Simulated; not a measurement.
Run report: CuTe, single-point calculation

The run: single-point calculation of CuTe (Pmmn, 4 atoms in the cell). Method and program: DFT PBE, scalar-relativistic, plane waves, PAW, spin-polarised.

The structure derives from an entry of the Crystallography Open Database. Figures and captions count atoms from 1; the log counts them from 0 in places.

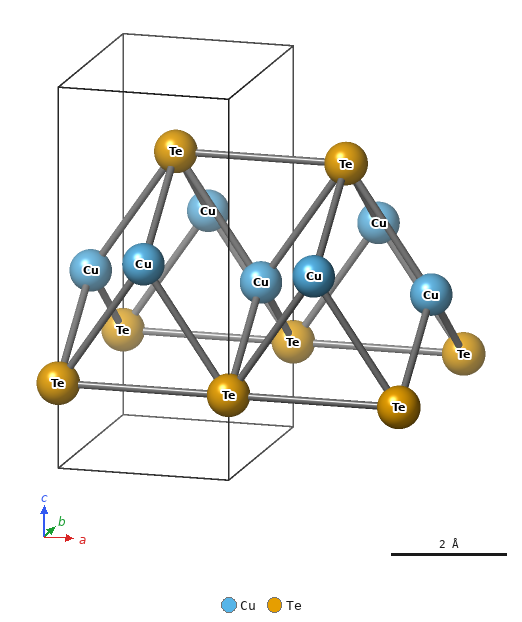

*The structure (ball-and-stick view of the cell of the calculation, repeated 2 × 1 × 1, seen slightly off an axis). An atom can appear more than once, as a periodic image.*

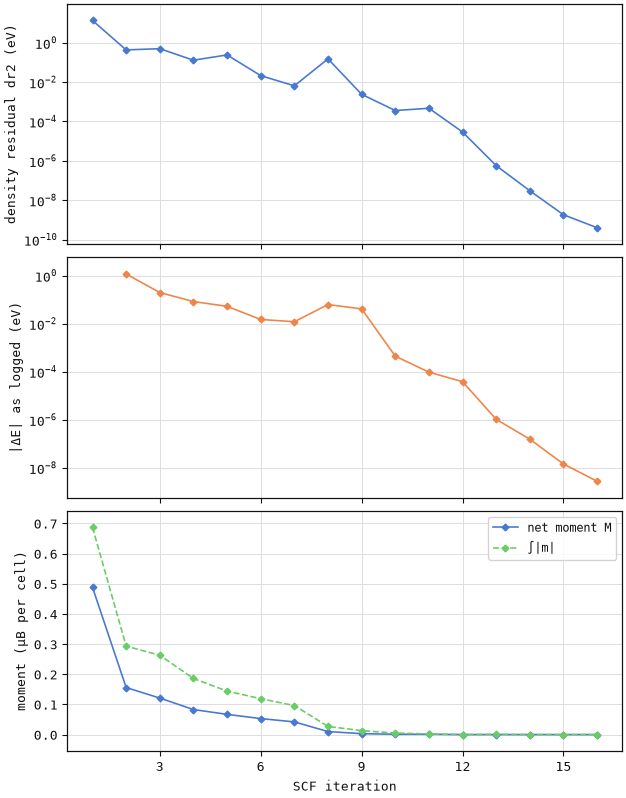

*Convergence of the self-consistent field: density residual dr2, size of the energy change and magnetic moment against the SCF iteration.*

The residual comes down, with one marked jump up, by a factor of about 25, at step 8. The net moment goes from 0.5 to 0.0 μB per cell, and ∫|m| falls to zero.

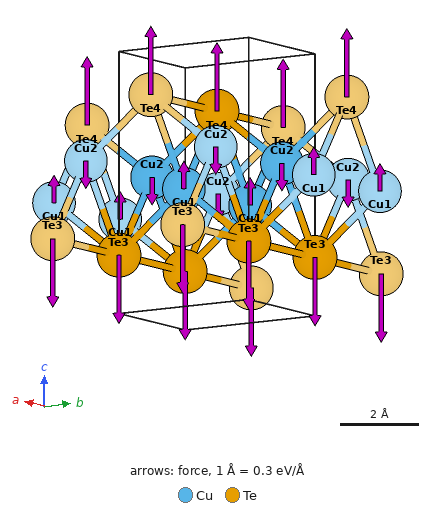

*Forces on the atoms as pink arrows (ball-and-stick view of the cell of the calculation, seen at an oblique angle; neighbours outside the cell are drawn fainter; atoms are numbered from 1 in the order of the input).*

The largest act on Te3, Te4 (0.54 eV/Å); Cu1, Cu2 (0.22 eV/Å). The geometry is not a stationary point of this energy.

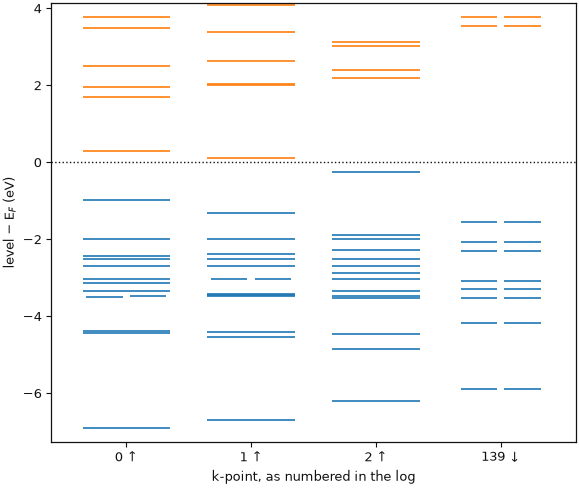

*Kohn–Sham levels near the Fermi level (dotted) at the few k-points that the log prints; levels within 0.02 eV of each other stand side by side.*

The system is metallic on the full mesh.

The input and output of the run follow.

**The input**
```yaml
crystal:
  lattice:
    - [3.0999997583, 0.0, 0.0]
    - [0.0, 4.0199996865, 0.0]
    - [0.0, 0.0, 6.859999465]
  atoms:
    - { symbol: Cu, position: [0.0, 0.5, 0.449], spin: 1.0 }
    - { symbol: Cu, position: [0.5, 0.0, 0.551], spin: 1.0 }
    - { symbol: Te, position: [0.0, 0.0, 0.223] }
    - { symbol: Te, position: [0.5, 0.5, 0.777] }
basis:
  ecutwfc: 420
  ecutrho_ratio: 4
kpoints:
  mp_grid: { grid: [12, 8, 6] }
hamiltonian:
  xc: pbe
scf:
  occupations: { method: gaussian, width: 0.05 }
output:
  forces: true
  stress: true
  eigenvalues: true
  populations: true
magnetization:
  spin_polarized: true
```

Launched with:
```bash
dft run input.yaml --threads 4 --pin off --max-ram 9216MiB --backend cpu --events-out ev --progress --plain --runs-dir out
```

**Output**
```
Engine: dft, x86_64-unknown-linux-gnu
Pseudopotentials: kind: paw
Pseudopotential: Cu, paw, valence charge 19, recommended cutoff 420 eV (normal), Cu.paw
Pseudopotential: Te, paw, valence charge 16, recommended cutoff 420 eV (normal), Te.paw
Functional definition: PBE
  parameter kappa = 0.804
  parameter beta = 0.06672455060314922
  exchange = pbe_x(kappa = kappa, mu = beta*pi^2/3)
  correlation = pbe_c(beta = beta)
Crystal: 4 atoms, lattice volume = 85.489 Å³
Basis set: ecut = 420 eV, 1697 PW (Γ), exchange–correlation on 48×54×96 points (8 copies of the dense FFT grid, shifted against one another)
Bands: 44, of which v1, the nominal top of the filled ones, is band 35 counted from 1 (34 counted from 0)
Symmetry: 8 space group operations
Space group: Pmmn (ITA 59), of the structure as read, at distance tolerance 4.4e-5 Å
Magnetic group: BNS 59.405 (UNI 503), of the structure as read, at distance tolerance 4.4e-5 Å
k-points: 140 of 576
Non-local potential: Cu, projectors of the file, l = 0: 3, l = 1: 2, l = 2: 3, l = 3: 1
Non-local potential: Te, projectors of the file, l = 0: 2, l = 1: 2, l = 2: 2, l = 3: 2
PAW form: soft (Blöchl's): semilocal exchange-correlation on the pseudo side does not see the compensation charge
PAW one-centre angular grid: Cu, 590 points (default); XC on 64 Gauss nodes
PAW one-centre angular grid: Te, 590 points (default); XC on 64 Gauss nodes
Initial density: superposition of atomic densities (chi_scale 0.1, normalization cell)
Starting moments: Σ|m| = 2 μB on 2 of 4 sites
Initial wavefunctions: pseudopotential atomic-orbital guess
Functional: x = pbe(κ = 0.804, μ = 0.2195149727645171), c = pbe(β = 0.06672455060314922)
SCF iter   1: F=—  HF=-27211.743075 eV  |F-HF|=—  |Δ(HF+E_count)|=         —  Δρ=1.24e-1 (↑1.24e-1 ↓2.90e-2)  dr2=1.35e1  dr2_m=2.02e0  M=0.488 μB ∫|m|=0.687 μB  β_m=0.30  ethr=3.10e-3  ⟨swp⟩=8.2  Hψ=52609  notcnv=0  defer=36
preconditioner: auto → Kerker (q_TF=auto, 2.639 Å⁻¹)  [metal: Δε(μ)=0.008 eV  Ē_g=9.023 eV  σ=0.050 eV  W_gap=0.09  n_scr=24 (ndim 8)  ℏωp=23.4 eV  f_vac=0.038  D(μ)=1.33/eV (n_scr^D=4)]
spin=Collinear: Kerker preconditioning applied to the charge; magnetization (m = ρ↑ − ρ↓) channel mixes plain (no charge-response kernel on spin).
SCF iter   2: F=—  HF=-27210.581260 eV  |F-HF|=—  |Δ(HF+E_count)|=    1.16e0  Δρ=6.09e-2 (↑4.35e-2 ↓6.09e-2)  dr2=4.31e-1  dr2_m=2.04e0  M=0.156 μB ∫|m|=0.293 μB  β_m=0.30  ethr=3.10e-3  ⟨swp⟩=2.3  Hψ=25941  notcnv=0  defer=1095
SCF iter   3: F=—  HF=-27210.384383 eV  |F-HF|=—  |Δ(HF+E_count)|=   1.97e-1  Δρ=4.73e-2 (↑4.73e-2 ↓2.84e-2)  dr2=4.98e-1  dr2_m=1.07e0  M=0.121 μB ∫|m|=0.263 μB  β_m=0.30  ethr=6.16e-4  ⟨swp⟩=2.1  Hψ=25565  notcnv=0  defer=1126
SCF iter   4: F=—  HF=-27210.301355 eV  |F-HF|=—  |Δ(HF+E_count)|=   8.30e-2  Δρ=3.46e-2 (↑2.25e-2 ↓3.46e-2)  dr2=1.29e-1  dr2_m=6.36e-1  M=0.083 μB ∫|m|=0.186 μB  β_m=0.30  ethr=6.16e-4  ⟨swp⟩=2.0  Hψ=16785  notcnv=0  defer=1126
SCF iter   5: F=—  HF=-27210.353816 eV  |F-HF|=—  |Δ(HF+E_count)|=   5.25e-2  Δρ=3.05e-2 (↑1.25e-2 ↓3.05e-2)  dr2=2.40e-1  dr2_m=3.59e-1  M=0.067 μB ∫|m|=0.144 μB  β_m=0.30  ethr=1.85e-4  ⟨swp⟩=2.3  Hψ=20913  notcnv=0  defer=1118
SCF iter   6: F=—  HF=-27210.338900 eV  |F-HF|=—  |Δ(HF+E_count)|=   1.49e-2  Δρ=1.72e-2 (↑1.45e-2 ↓1.72e-2)  dr2=2.12e-2  dr2_m=1.97e-1  M=0.053 μB ∫|m|=0.119 μB  β_m=0.30  ethr=1.85e-4  ⟨swp⟩=2.0  Hψ=14176  notcnv=0  defer=1118
Mixer restart at iter 6: flushing history
spin-set hold released at iteration 6 (site moments contracting): the magnetisation degrees of freedom join the quasi-Newton model from the next iteration; the mixer history was flushed
SCF iter   7: F=—  HF=-27210.350887 eV  |F-HF|=—  |Δ(HF+E_count)|=   1.20e-2  Δρ=1.32e-2 (↑1.32e-2 ↓1.05e-2)  dr2=6.46e-3  dr2_m=1.10e-1  M=0.042 μB ∫|m|=0.096 μB  β_m=0.65  ethr=3.03e-5  ⟨swp⟩=2.0  Hψ=15184  notcnv=0  defer=1118
SCF iter   8: F=—  HF=-27210.413063 eV  |F-HF|=—  |Δ(HF+E_count)|=   6.22e-2  Δρ=1.04e-2 (↑6.34e-3 ↓1.04e-2)  dr2=1.51e-1  dr2_m=3.38e-3  M=0.010 μB ∫|m|=0.027 μB  β_m=0.49  ethr=9.24e-6  ⟨swp⟩=2.7  Hψ=25126  notcnv=0  defer=1121
SCF iter   9: F=—  HF=-27210.371970 eV  |F-HF|=—  |Δ(HF+E_count)|=   4.11e-2  Δρ=1.09e-3 (↑1.09e-3 ↓8.25e-4)  dr2=2.39e-3  dr2_m=4.40e-5  M=0.003 μB ∫|m|=0.013 μB  β_m=0.64  ethr=9.24e-6  ⟨swp⟩=2.5  Hψ=25506  notcnv=0  defer=1111
SCF iter  10: F=—  HF=-27210.371528 eV  |F-HF|=—  |Δ(HF+E_count)|=   4.42e-4  Δρ=2.10e-4 (↑2.10e-4 ↓1.82e-4)  dr2=3.58e-4  dr2_m=5.20e-6  M=0.001 μB ∫|m|=0.005 μB  β_m=0.82  ethr=3.42e-6  ⟨swp⟩=1.6  Hψ=14209  notcnv=0  defer=1107
SCF iter  11: F=—  HF=-27210.371624 eV  |F-HF|=—  |Δ(HF+E_count)|=   9.58e-5  Δρ=3.51e-4 (↑3.03e-4 ↓3.51e-4)  dr2=4.68e-4  dr2_m=1.10e-6  M=0.001 μB ∫|m|=0.002 μB  β_m=0.91  ethr=5.11e-7  ⟨swp⟩=2.0  Hψ=14426  notcnv=0  defer=1107
SCF iter  12: F=—  HF=-27210.371586 eV  |F-HF|=—  |Δ(HF+E_count)|=   3.82e-5  Δρ=4.23e-5 (↑4.23e-5 ↓4.20e-5)  dr2=2.90e-5  dr2_m=2.02e-9  M=0.000 μB ∫|m|=0.000 μB  β_m=0.95  ethr=5.11e-7  ⟨swp⟩=2.0  Hψ=13578  notcnv=0  defer=1107
SCF iter  13: F=—  HF=-27210.371585 eV  |F-HF|=—  |Δ(HF+E_count)|=   1.04e-6  Δρ=2.12e-5 (↑2.12e-5 ↓1.99e-5)  dr2=5.67e-7  dr2_m=2.86e-7  M=-0.000 μB ∫|m|=0.001 μB  β_m=0.98  ethr=4.14e-8  ⟨swp⟩=2.0  Hψ=15258  notcnv=0  defer=1107
SCF iter  14: F=—  HF=-27210.371585 eV  |F-HF|=—  |Δ(HF+E_count)|=   1.55e-7  Δρ=6.63e-6 (↑6.63e-6 ↓4.14e-6)  dr2=3.01e-8  dr2_m=1.89e-8  M=-0.000 μB ∫|m|=0.000 μB  β_m=0.94  ethr=1.43e-10  ⟨swp⟩=9.0  Hψ=58744  notcnv=0
SCF iter  15: F=—  HF=-27210.371585 eV  |F-HF|=—  |Δ(HF+E_count)|=   1.44e-8  Δρ=1.19e-6 (↑1.19e-6 ↓1.03e-6)  dr2=1.81e-9  dr2_m=7.07e-10  M=-0.000 μB ∫|m|=0.000 μB  β_m=0.97  ethr=4.30e-11  ⟨swp⟩=3.8  Hψ=32710  notcnv=0
SCF iter  16: F=-27210.371585 eV  HF=-27210.371585 eV  |F-HF|=1.16e-10  |Δ(HF+E_count)|=   2.75e-9  Δρ=3.82e-7 (↑3.11e-7 ↓3.82e-7)  dr2=3.99e-10  dr2_m=7.19e-12  M=-0.000 μB ∫|m|=0.000 μB  ethr=2.58e-12  ⟨swp⟩=3.0  Hψ=27822  notcnv=0
SCF 1 converged in 16 iterations: F = -27210.371585 eV  dr2 = 3.99e-10
  greatest PAW one-centre occupation: 1.000 electrons in one spin orbital (limit 2), on the Cu atom at site 1 (counted from 0), in its partial waves of l = 0
WARN: the starting moments were not kept: the SCF closed with an absolute magnetisation of 5.1e-6 μB, where they sum to 2 μB in size (2 sites). That is at most 0.1 of that sum. Measured as dr2_m measures the in/out step, that magnetisation stands 2.7e-12 eV from none, at or under the dr2_threshold of 1.0e-7 eV: it is no larger than a step whose dr2_m would equal this threshold. The system may hold no moment; this SCF shows only that its start led to no more than that. To try another start: raise the starting moments (crystal.atoms[].spin, magnetization.per_species, magnetization.initial_magnetization, or on a non-collinear deck that types none of these the spinor_matrix: blocks that start its atoms; where the total moment is fixed, keep their sum and leave initial_magnetization as it is; typed ones take the place of any that the run laid by itself, positive ones on a crystal's lanthanoids without a Hubbard term where scf.initial_density.shell_occupations: [] is typed) or, if the notice of its spin-set hold's release reads "site moments contracting" or "site moments show no strong build", lengthen the hold (scf.mixing.spin_hold: { on: { confirm: 4 } }). Each may lead to a state that holds a moment. A second SCF, from the converged charge density, with the starting moments and any scf.initial_density.shell_occupations laid on it anew, would have followed, and was not run: the deck does not ask for one (magnetization.retry_lost_moments is false, the default). To let it run, set magnetization.retry_lost_moments: true and run the deck again, where that key's refused combinations let it; where memory then withholds it, that run's warning says so.
SCF converged after 16 iterations
Magnetization: -0.0000 μB (35.0000 up, 35.0000 down)
Absolute magnetization: 0.0000 μB (∫|ρ↑−ρ↓|, with the PAW one-centre terms)
Spin contamination: 0.0000 ħ² per cell (⟨S²⟩ above its minimum at these occupations)
Per-site moments (μB) at R_I (Å): [(-3.1071632665186494e-7, 1.0471095461616706), (-3.107163270181791e-7, 1.0471095461616704), (-6.106887678484451e-7, 1.0471095461616706), (-6.106887674629668e-7, 1.0471095461616704)]
Free energy (F): -27210.371585 eV
Harris-Foulkes:  -27210.371585 eV  (|F-HF|=1.16e-10)
Internal energy: -27210.369990 eV  (E = F + TS)
E sigma→0 (E₀):  -27210.370787 eV
Entropy (-TS):   -0.001595 eV (-0.399 meV/atom)
Fermi energy:    11.925141 eV
--- Per-component energies (eV) ---
  E_band       = -1342.340641
  E_kinetic    = 963.947474
  E_local      = -15065.978453  (includes V_loc(G=0)·N_el)
  E_nonlocal   = 167.899506
  E_hartree    = 7354.476259
  E_xc         = -428.131717
  E_vxc        = -440.065059  (∫ρ·V_xc dr)
  E_paw        = -12657.893509  (= ΣΔE_a)
  E_vpaw       = -1677.099208  (= ΣTr[D̂ρ^β])
  E_aug_tail   = 0.000155  (compensation charges beyond the density's cutoff)
  E_ewald      = -7544.689705
  E_smearing   = -0.001595  (= −TS)
  E_closure    = -0.000000  (closes the sum)
  Σ components = -27210.371585   (vs F -27210.371585, Δ=0.00e0)
--- Forces (eV/Å), atoms counted from 1 ---
  atom   1  Cu     0.00000000     0.00000000     0.22292995
  atom   2  Cu     0.00000000     0.00000000    -0.22292995
  atom   3  Te     0.00000000     0.00000000    -0.54344380
  atom   4  Te     0.00000000     0.00000000     0.54344380
  max |Σ_I F_I| component: 0.00e0 eV/Å
--- Stress (GPa, compression-positive) ---
        5.704829       0.000000       0.000000
        0.000000       5.181618       0.000000
        0.000000       0.000000       5.916740
  P = ⅓ Tr σ = 5.6011 GPa (56.011 kbar)
--- Band table (eV; the first three rows and the last of 280) ---
  k-point 0 ↑: bands = ["-100.8027", "-100.7967", "-58.2476", "-58.2238", "-58.2229", "-58.2037", "-58.1152", "-58.0918", "-25.3418", "-25.3417", "-25.2599", "-25.2583", "-25.2441", "-25.2435", "-25.1834", "-25.1801", "-25.1742", "-25.1734", "-1.5516", "-0.4501", "5.0246", "7.4932", "7.5362", "8.4351", "8.4453", "8.5950", "8.7900", "8.8925", "9.2415", "9.4139", "9.5011", "9.9433", "10.9555", "12.2175", "13.6220", "13.8771", "14.4163", "15.4046", "15.7124", "16.8671", "19.2408", "19.6873", "20.6409", "21.1942"]
  k-point 1 ↑: bands = ["-100.8027", "-100.7967", "-58.2476", "-58.2238", "-58.2229", "-58.2037", "-58.1152", "-58.0918", "-25.3418", "-25.3417", "-25.2598", "-25.2583", "-25.2441", "-25.2435", "-25.1833", "-25.1801", "-25.1742", "-25.1734", "-1.4970", "-0.5439", "5.2179", "7.3971", "7.5056", "8.4453", "8.4839", "8.5040", "8.8865", "8.8907", "9.2415", "9.4132", "9.5406", "9.9433", "10.5999", "12.0268", "13.9422", "13.9734", "14.5550", "15.2986", "16.0231", "16.5481", "19.4263", "20.1098", "20.6277", "21.3504"]
  k-point 2 ↑: bands = ["-100.8027", "-100.7967", "-58.2476", "-58.2238", "-58.2229", "-58.2037", "-58.1152", "-58.0918", "-25.3418", "-25.3417", "-25.2598", "-25.2584", "-25.2441", "-25.2436", "-25.1832", "-25.1802", "-25.1740", "-25.1735", "-1.3446", "-0.7711", "5.7177", "7.0713", "7.4523", "8.3893", "8.4453", "8.5706", "8.8871", "9.0404", "9.2414", "9.4126", "9.6409", "9.9432", "10.0415", "11.6706", "14.1085", "14.3214", "14.9386", "15.0546", "16.3395", "16.6918", "19.5631", "20.1567", "20.4447", "21.1575"]
  k-point 139 ↓: bands = ["-100.7995", "-100.7995", "-58.2286", "-58.2286", "-58.2230", "-58.2230", "-58.1051", "-58.1051", "-25.2835", "-25.2835", "-25.2682", "-25.2682", "-25.2547", "-25.2547", "-25.1806", "-25.1806", "-25.1685", "-25.1685", "1.5975", "1.5975", "6.0236", "6.0236", "7.7425", "7.7425", "8.3971", "8.3971", "8.6229", "8.6229", "8.8383", "8.8383", "9.6248", "9.6248", "9.8556", "9.8556", "10.3664", "10.3664", "15.4585", "15.4585", "15.7131", "15.7131", "17.5105", "17.5105", "17.6002", "17.6002"]
--- Löwdin populations: 4 sites ---
  site symbol       q [e]    m [muB]
     0     Cu     18.5471    -0.0000
     1     Cu     18.5471    -0.0000
     2     Te     16.2215    -0.0000
     3     Te     16.2215    -0.0000
  spilling = 0.006611 (of n_electrons = 70.000000)
```

**File populations.tsv**
```
# site	symbol	l	j	q_up	q_dn
# orbitals = lowdin
# n_electrons = 70.000000
# spilling = 0.006611
0	Cu	0_3S	-	0.998306	0.998306
0	Cu	0_4S	-	0.382432	0.382432
0	Cu	1_3P	-	2.999583	2.999583
0	Cu	2_3D	-	4.893245	4.893245
1	Cu	0_3S	-	0.998306	0.998306
1	Cu	0_4S	-	0.382432	0.382432
1	Cu	1_3P	-	2.999583	2.999583
1	Cu	2_3D	-	4.893245	4.893245
2	Te	0_5S	-	0.942879	0.942879
2	Te	1_5P	-	2.168402	2.168403
2	Te	2_4D	-	4.999456	4.999456
3	Te	0_5S	-	0.942879	0.942879
3	Te	1_5P	-	2.168402	2.168403
3	Te	2_4D	-	4.999456	4.999456
```

**Results in brief**

| quantity | value |
| --- | --- |
| outcome | converged |
| space group (tolerance 0.01 Å) | Pmmn (59) |
| electrons treated | 70 |
| free energy | −27210.3716 eV |
| Fermi energy | 11.925 eV |
| gap on the k-point mesh | none (metallic) |
| net moment of the cell | 0.00 μB |
| integrated absolute moment | 0.00 μB |
| pressure | 5.60 GPa |
| largest force (length of the vector) | 0.543 eV/Å |
| hardware | 4 threads of Intel Xeon (Granite Rapids), 32 GiB of memory available, shared host |
| wall time | 15 s (CPU time 55 s) |
| peak memory | 0.97 GiB |

Warnings of the run: some starting moments were not kept. The cell is under a pressure of 5.6 GPa at this level, so it is not at its equilibrium volume.
